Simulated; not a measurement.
# TiP: what a guessed cell relaxes into, part 3 of 3

Aim: relax a trial structure of TiP and see where it ends.

DFT PBE, scalar-relativistic, plane waves, PAW. Earlier steps stand in the parts before.

## 4. Spin check on a coarse mesh

Contents of input.yaml:

```yaml
crystal:
  lattice:
    - [3.5633172363, -3.2e-09, 0.0]
    - [-1.7816586154, 3.08592325, 0.0]
    - [0.0, 0.0, 34.9522104]
  atoms:
    - { symbol: Ti, position: [0.6666666667, 0.3333333333, 0.2550345863], spin: 1.0 }
    - { symbol: Ti, position: [0.3333333333, 0.6666666667, 0.3171752903], spin: 1.0 }
    - { symbol: P, position: [0.0, 0.0, 0.2217770933] }
    - { symbol: P, position: [0.0, 0.0, 0.3504327833] }
  periodic: [true, true, false]
basis:
  ecutwfc: 420
kpoints:
  mp_grid: { grid: [6, 6, 1] }
hamiltonian:
  xc: pbe
scf:
  occupations: { method: gaussian, width: 0.1 }
  lower_state_search: "off"
output:
  forces: true
  stress: true
  eigenvalues: true
  populations: true
magnetization:
  spin_polarized: true
```

The run is started by

```bash
> dft run input.yaml --threads 1 --pin off --max-ram 2048MiB --backend cpu --events-out ev --progress --plain --runs-dir out
```

What it wrote (excerpt; [...] marks lines left out):

```text
[...]
SCF converged after 17 iterations
Magnetization: 0.3892 μB (17.1946 up, 16.8054 down)
Absolute magnetization: 0.3944 μB (∫|ρ↑−ρ↓|, with the PAW one-centre terms)
Spin contamination: 0.0021 ħ² per cell (⟨S²⟩ above its minimum at these occupations)
[...]
        0.090627       0.000000       0.000000
        0.000000       0.090627       0.000000
        0.000000       0.000000       0.000000
  P = ½ c Tr σ = 0.0906 N/m
--- Band table (eV; the first three rows and the last of 14) ---
[... band rows left out ...]
[...]
--- Löwdin populations: 4 sites ---
  site symbol       q [e]    m [muB]
     0     Ti     11.5706     0.1624
     1     Ti     11.5706     0.1624
     2      P      5.2826     0.0173
     3      P      5.2826     0.0173
  spilling = 0.008634 (of n_electrons = 34.000000)
```

It took 42 s on 1 thread of Arm Neoverse N1, shared host; peak memory 0.62 GiB.

By site:

```tsv
atom	moment in the atom's sphere (μB)	Löwdin electrons
Ti1	0.09	11.57
Ti2	0.09	11.57
P3	0.00	5.28
P4	0.00	5.28
```

The Löwdin counts miss 0.29 of the 34 electrons, which the atomic orbitals do not span, so they are no charges.

The same cell is solved with trial moments on Ti. The largest site moment that stays is 0.09 μB and the cell's total 0.39 μB. The workflow keeps spin only above 0.25 μB on a site, so the next run goes without spin, although a moment survived, so a magnetic state may lie a little lower.

## 5. Full relaxation

The end of the coarse run is the new start.

Contents of input.yaml:

```yaml
crystal:
  lattice:
    - [3.5633172363, -3.2e-09, 0.0]
    - [-1.7816586154, 3.08592325, 0.0]
    - [0.0, 0.0, 34.9522104]
  atoms:
    - { symbol: Ti, position: [0.6666666667, 0.3333333333, 0.2550345863] }
    - { symbol: Ti, position: [0.3333333333, 0.6666666667, 0.3171752903] }
    - { symbol: P, position: [0.0, 0.0, 0.2217770933] }
    - { symbol: P, position: [0.0, 0.0, 0.3504327833] }
  periodic: [true, true, false]
basis:
  ecutwfc: 420
kpoints:
  mp_grid: { grid: [18, 18, 1] }
hamiltonian:
  xc: pbe
scf:
  occupations: { method: gaussian, width: 0.1 }
output:
  forces: true
  stress: true
  eigenvalues: true
  write_density: true
  write_potential: true
  elf: true
  volumetric_format: npy
relax:
  adjacent_minimum: "off"
  f_tol: 0.01
  max_steps: 80
  cell: { stress_2d_tol: 0.02 }
```

The run is started by

```bash
> dft run input.yaml --threads 1 --pin off --max-ram 2048MiB --backend cpu --events-out ev --progress --plain --runs-dir out
```

What it wrote (excerpt; [...] marks lines left out):

```text
Warning: RAYON_NUM_THREADS=1 ignored (pool sized by the plan → 1); use --threads N
[...]
Pseudopotentials: kind: paw
Pseudopotential: Ti, paw, valence charge 12, recommended cutoff 420 eV (normal), Ti.paw
Pseudopotential: P, paw, valence charge 5, recommended cutoff 420 eV (normal), P.paw
Functional definition: PBE
[...]
Crystal: 4 atoms, lattice volume = 384.339 Å³
Basis set: ecut = 420 eV, 7419 PW (Γ), exchange–correlation on 48×48×480 points (8 copies of the dense FFT grid, shifted against one another)
[...]
WARN: The output density's exchange-correlation potential varies sharply where the density is thin. Do not read a vacuum level from v_tot or v_xc, or from such a field of the output density. On a cell that repeats whose density bears no net charge and no dipole along the vacuum's axis use [...]
  cell:  # Å, volume = 383.0796 Å³
    - [3.5574750404331, -3.1824868952340753e-9, -1.988901073660627e-83]
    - [-1.7787375174604356, 3.080863759935381, 5.5311985084048806e-83]
    - [-1.950892497562638e-82, 5.1384741915038215e-82, 34.9522104]
  atoms:
    - { symbol: Ti, position: [0.6666666666666667, 0.3333333333333333, 0.25552297906154264] }
    - { symbol: Ti, position: [0.3333333333333333, 0.6666666666666669, 0.31668689753845736] }
    - { symbol: P, position: [3.141601977431665e-20, -3.141601967695346e-20, 0.22192699365308363] }
    - { symbol: P, position: [-3.141601977431646e-20, 3.141601967695313e-20, 0.35028288294691634] }
```

It took 4.7 min on 1 thread of Arm Neoverse N1, shared host; peak memory 0.66 GiB.

Relaxation path:

```tsv
step	energy from step 1 (eV/cell)	largest force component (eV/Å)	area (Å²)
1	0.0000	0.1299	10.996
2	0.0016	0.1194	10.969
3	-0.0019	0.0126	10.970
4	-0.0020	0.0031	10.960
5	-0.0019	0.0031	10.960
```

Step 1 is the start. The plane-wave basis is chosen anew at step 5, where the geometry repeats and the energy can jump. Not accepted: step 2.

```tsv
	before	after
a (Å)	3.563	3.557
b (Å)	3.563	3.557
γ (°)	120.0	120.0
area (Å²/atom)	2.75	2.74
thickness between outermost nuclei (Å)	4.50	4.49
shortest distance (Å)	2.363	2.366
layer group	p-3m1 (No. 72)	p-3m1 (No. 72)
```

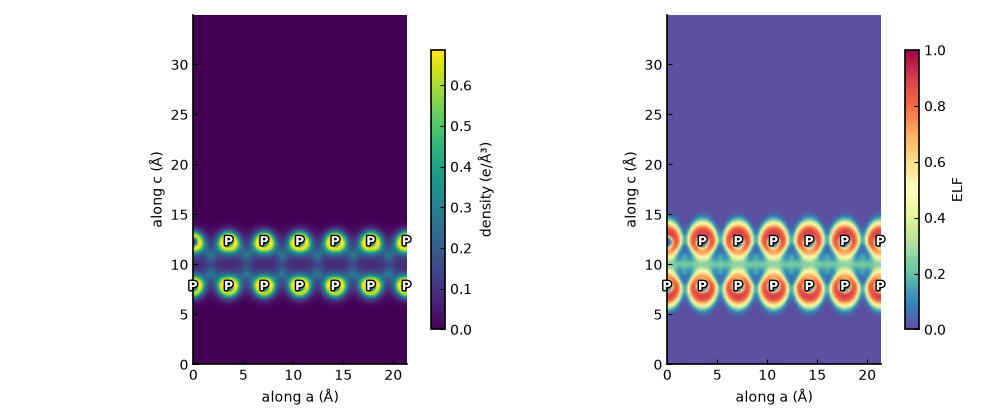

Density (left) and ELF (right) in a lattice plane of the grid's cell (edges 3.56 and 34.95 Å, at 0.000 of the third edge), which holds P. Only atoms in the plane are labelled. Both are smooth fields of the valence electrons: close to the nuclei they are not physical.

Maxima of ELF outside the ion cores: 0.89 beside P, off the lines to its neighbours, 1.0 Å from P; 0.49 between the atoms, 1.9 Å from Ti; 0.48 beside Ti, off the lines to its neighbours, 1.7 Å from Ti.

## 6. Changed: mp_grid.grid [9, 9, 1]

Contents of input.yaml:

```yaml
crystal:
  lattice:
    - [3.5574750404, -3.2e-09, 0.0]
    - [-1.7787375175, 3.0808637599, 0.0]
    - [0.0, 0.0, 34.9522104]
  atoms:
    - { symbol: Ti, position: [0.6666666667, 0.3333333333, 0.2555229791] }
    - { symbol: Ti, position: [0.3333333333, 0.6666666667, 0.3166868975] }
    - { symbol: P, position: [0.0, 0.0, 0.2219269937] }
    - { symbol: P, position: [0.0, 0.0, 0.3502828829] }
  periodic: [true, true, false]
basis:
  ecutwfc: 420
kpoints:
  mp_grid: { grid: [9, 9, 1] }
hamiltonian:
  xc: pbe
scf:
  occupations: { method: gaussian, width: 0.1 }
output:
  forces: true
  eigenvalues: true
  stress: true
```

The run is started by

```bash
> dft run input.yaml --threads 1 --pin off --max-ram 2048MiB --backend cpu --events-out ev --progress --plain --runs-dir out
```

What it wrote (excerpt; [...] marks lines left out):

```text
Warning: RAYON_NUM_THREADS=1 ignored (pool sized by the plan → 1); use --threads N
[...]
Pseudopotentials: kind: paw
Pseudopotential: Ti, paw, valence charge 12, recommended cutoff 420 eV (normal), Ti.paw
Pseudopotential: P, paw, valence charge 5, recommended cutoff 420 eV (normal), P.paw
Functional definition: PBE
[...]
Crystal: 4 atoms, lattice volume = 383.080 Å³
[...]
  atom   1  Ti     0.00000000    -0.00000000     0.00726706
  atom   2  Ti    -0.00000000     0.00000000    -0.00726706
  atom   3  P      0.00000000    -0.00000000    -0.00306226
  atom   4  P     -0.00000000     0.00000000     0.00306226
[...]
--- 2D stress c σ (N/m, compression-positive) ---
       -0.023547       0.000000       0.000000
        0.000000      -0.023547       0.000000
        0.000000       0.000000       0.000000
  P = ½ c Tr σ = -0.0235 N/m
--- Band table (eV; the first three rows and the last of 12) ---
[... band rows left out ...]
[...]
```

It took 14 s on 1 thread of Arm Neoverse N1, shared host; peak memory 0.51 GiB.

```tsv
run	ending	energy change	gap (eV)	force (eV/Å)	cycles	time
step 5	converged	0	0.00	0.00	-	4.7 min
variant	converged	-1.2 meV/atom	0.00	0.01	7	14 s
```

Changing the k-point mesh moves the energy by -1.2 meV/atom. Sampling errors of the energy have no fixed sign.

## 7. Results

The summary covers parts 1 to 3. Changes of volume or cell count from the first structure of part 1.

| quantity | value |
| --- | --- |
| symmetry at the end (tolerance 0.05 Å) | layer group p-3m1 (No. 72) |
| relaxed cell | a = 3.557 Å, b = 3.557 Å, γ = 120.0° |
| area | 2.74 Å²/atom |
| thickness between outermost nuclei | 4.49 Å |
| energy over the elements, black P | -0.10 eV/atom |
| gap on the mesh | none (metal) |

The layer group p-3m1 (No. 72) is kept, and the area per atom grows by 19.5 % from the first guess. It lies below the elements, which doesn't yet make it stable: competing phases were not computed in this session. No finished test with a distortion of lower symmetry is shown, so the end may be a saddle point. Other magnetic orders were not searched. The last relaxation has no spin, and with this many d or unpaired electrons a magnetic state may lie lower.
